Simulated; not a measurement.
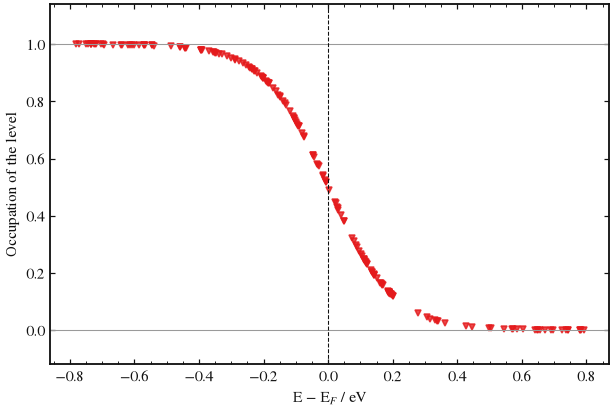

Occupations of the one-electron levels of the k mesh against their energy, from a run on CoO, space group Fm-3m, 2 atoms in the cell, with the program.

> Name the smearing function and its width.

Fermi-Dirac smearing with a width of 0.1 eV. The occupations stay between 0 and 1 and have long exponential tails; the slope at the Fermi level is 1/(4 × width).

Time and hardware: the run behind this (2 atoms in its input) took 2.9 s on one thread of Arm Neoverse V2. The host was shared with other jobs. The program was a development build.
